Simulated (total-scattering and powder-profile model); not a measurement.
# Distances between atoms in LiCoO₂: the function G(r)

LiCoO₂, hexagonal, space group P6₃mc (No. 186); a = 2.939 Å and c = 9.860 Å (computed by DFT). Total scattering of neutrons by this structure would give the G(r) below, computed and cut at Q = 25 Å⁻¹.

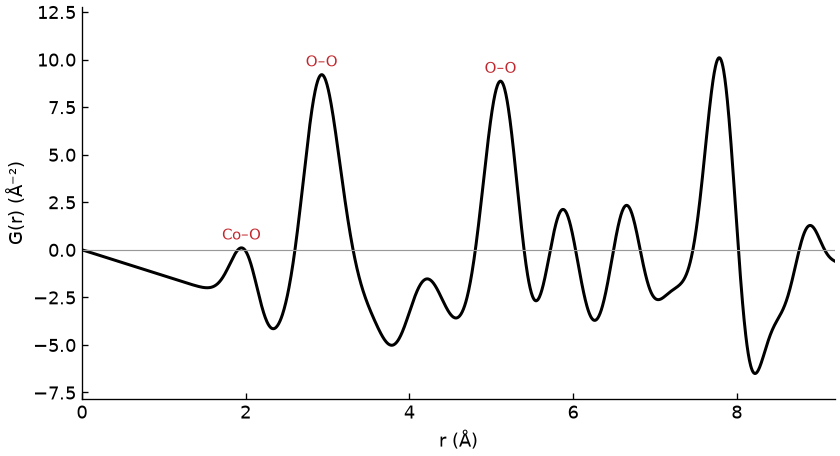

The first peak, at 1.95 Å, comes from Co–O pairs: in the structure Co has six O neighbours at 2.03 Å. Li–O pairs at 2.12 to 2.22 Å lie under the same peak or beside it. Next come Li–Co pairs at 2.54 Å. Li scatters neutrons with the opposite phase, so pairs of Li with Co give minima instead of peaks. Below the first distance there are no pairs, so G(r) falls along −4πρ₀r, here with ρ₀ = 0.108 atoms/Å³.

| pair | distance (Å) | neighbours per first atom |
| --- | --- | --- |
| Co–O | 2.03 | 6 |
| Li–O | 2.12 to 2.22 | 6 |
| Li–Co | 2.54 | 1 |
| O–O | 2.81 | 3 |
| Li–Co | 2.93 | 3 |
| Co–Co | 2.94 | 6 |
| Li–Li | 2.94 | 6 |
